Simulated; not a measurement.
## Single-point calculation, with input and output: CH6OSi

The run: single-point calculation of CH6OSi. Method and program: RKS PBE-D4/def2-TZVPPD.

The input adds 1 ghost centres (basis functions without nuclei or electrons, not drawn) at the places of a partner molecule, so the energy is that in the basis of the pair. The geometry: rigid move from PBE0-D4/def2-TZVPD.

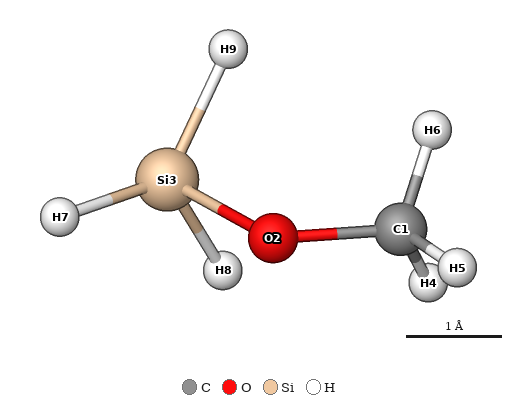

The input geometry (ball-and-stick view, seen at a tilt; atoms are numbered from 1 in the order of the input). Bond lengths as drawn: C–H 1.10 to 1.11 Å, C–O 1.37 Å, H–Si 1.50 to 1.52 Å and O–Si 1.80 Å.

Input file
```yaml
crystal:
  periodic: [false, false, false]
  atoms:
    - {symbol: C, position_ang: [0.290834, 0.172725, 1.301325]}
    - {symbol: O, position_ang: [0.860958, 0.199721, 0.052513]}
    - {symbol: Si, position_ang: [-0.230238, -0.161272, -1.329523]}
    - {symbol: H, position_ang: [-0.534462, 0.905661, 1.409733]}
    - {symbol: H, position_ang: [1.038541, 0.407229, 2.075996]}
    - {symbol: H, position_ang: [-0.141444, -0.817404, 1.552016]}
    - {symbol: H, position_ang: [0.962507, 0.035749, -2.224329]}
    - {symbol: H, position_ang: [-1.148323, 0.983385, -0.943467]}
    - {symbol: H, position_ang: [-0.581807, -1.513984, -0.739013]}
basis:
  gaussian:
    orbitals: "def2-TZVPPD.json"
    ghost_atoms:
      - {symbol: F, position_ang: [-1.144453, -0.469267, -2.559889]}
hamiltonian: {xc: pbe, dispersion: d4}
```

Hardware: 4 threads of Intel Xeon, 31 GiB of memory available, shared host.

Run as:
```bash
dft run in.yaml --threads 4 --pin off --events-out ev --progress --plain --max-ram 9574MiB
```

Log
```
Functional definition: PBE
  name "PBE"
  cite "Perdew, Burke & Ernzerhof, Phys. Rev. Lett. 77, 3865 (1996) doi:10.1103/PhysRevLett.77.3865"
  parent pbe
  parameter kappa = 0.804
  parameter beta = 0.06672455060314922
  exchange = pbe_x(kappa = kappa, mu = beta*pi^2/3)
  correlation = pbe_c(beta = beta)
1209 factors; their error is unknown
mean field evaluation 1: about -11043.2315 eV, gradient 6.6e1 eV
mean field evaluation 2: about -10910.7283 eV, gradient 2.0e2 eV
mean field evaluation 4: about -11051.5754 eV, gradient 2.2e1 eV
mean field evaluation 8: about -11052.4407 eV, gradient 2.7e-1 eV
mean field evaluation 16: about -11052.4105 eV, gradient 1.7e-4 eV
mean field -11052.41045974 eV, -406.1685928024 hartree, gradient 2.8e-5 eV, S^2 0.000000; 0 other end points of the search recorded, 0 dependent functions left out
reference -11052.41050894 eV, -406.1685946104 hartree; 17, 17 occupied and 250, 250 virtual orbitals, 1209 factors
Total energy: -11052.54395346 eV, -406.1734986062 hartree
```

Summary

| quantity | value |
| --- | --- |
| outcome | converged |
| total energy | −11052.5440 eV |
| mean-field energy | −11052.4105 eV |
| dispersion energy | −0.1334 eV |
| SCF solution under orbital rotations | stable |
| wall time | 1.3 s (CPU time 4.6 s) |
| peak memory | 0.52 GiB |
